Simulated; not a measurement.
# Gap against volume in glassy 72SiO2-16K2O-12SrO (mol %) (92 atoms)

Density of this cell: 2.40 g/cm³. The cell holds 92 atoms: 23 Si, 10 K, 4 Sr and 55 O. Its edges and angles: a = 11.872 Å, b = 11.289 Å, c = 11.683 Å, α = 90.0°, β = 90.8°, γ = 90.5°. The starting structure: 92 atoms (23 Si, 10 K, 4 Sr, 55 O) placed at random at 2.62 g/cm³, melted at 4000 K for 10 ps at fixed volume with the Morse and Coulomb pair potential with partial charges (Pedone, Malavasi, Menziani, Cormack and Segre, J. Phys. Chem. B 110, 11780 (2006)). Quenched from 1500 K to 300 K at 50 K/ps and fixed volume, held 10 ps at zero pressure, then minimised at fixed cell.

Calculated with an electronic-structure code: Kohn-Sham DFT, revPBE, PAW (set soft_2), plane waves; cutoff 420 eV, Γ point, fixed occupations. The relaxed cell was scaled evenly and the atoms were relaxed at each volume. The gap is that between the highest filled and the lowest empty Kohn-Sham level on the run's k-points.

```
volume (Å³/atom)  gap (eV)
          15.996               2.949
          16.507                   ?
          17.017               2.732
          17.528               2.953
          18.038               2.732
```

**Question.** Fit a straight line in ln V to the rows given and interpolate to the withheld row.

**Working.**

A volume deformation potential makes the spacing linear in u = ln(V/V0), with V0 = 17.017 Å³ the relaxed volume; v is the spacing.

| u = ln(V/V0) | v (eV) |
| --- | --- |
| -0.0618761 | 2.9491 |
| 0 | 2.7322 |
| 0.0295585 | 2.9532 |
| 0.0582697 | 2.7324 |

With n = 4: mean u = 0.00648804, mean v = 2.84172, Σ(u − ū)² = 0.0079293, Σ(u − ū)(v − v̄) = -0.0097192. Slope b = -0.0097192 / 0.0079293 = -1.2257; intercept a = v̄ − b ū = 2.8497.

At the withheld volume u = -0.03046, and v = a + b u.

Prediction at 16.507: 2.887 eV. The run gave 2.840 eV, so the fit is high by 0.048 eV (1.7 % of the value).

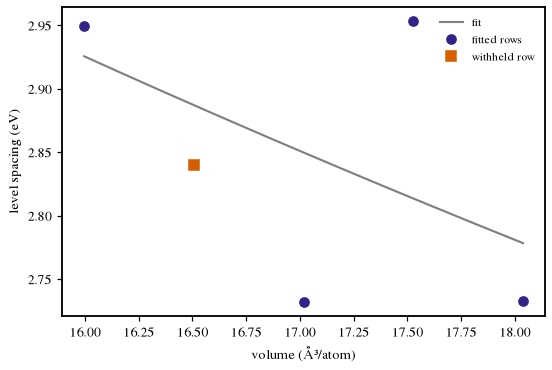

The fit, the rows that it rests on and the withheld row.

The rows follow a line only loosely (correlation 0.46 in size over all rows, under the 0.97 asked here), so the slope of -1.23 eV is a mean trend and no deformation potential. Among the rows given, the largest miss of the fit is at 17.528, by 0.14 eV (63 % of the range of the table).

Limits: The table spans 12 % in volume, wide for a linear law. Semilocal functionals tend to put gaps under measured ones. Only the Γ point is sampled. Atoms move by up to 1.9 Å in these relaxations, so the structure changes along the series. Defect or tail levels can set the spacing of a disordered cell.

Measured cost of this study's runs, whether or not they are used above (revPBE, K10Sr4Si23O55, 92 atoms, k-mesh 1×1×1, cutoff 420 eV), all on 4 threads of Intel Xeon Platinum 8488C (Sapphire Rapids), shared host:

| run | runs | wall time |
| --- | --- | --- |
| SCF and DOS | 1 | 20 s |
| relaxation of atoms | 4 | 2.1 to 11 min each |

[Logs are printed without paths, hosts, clocks, repeated set-up lines and the standing remarks that a program may print on its own settings, such as how far it seeks lower states.]

[Hosts, paths, dates, database ids (printed as entryN), source tags and the programs' standing remarks are cut or masked in the printed files.]
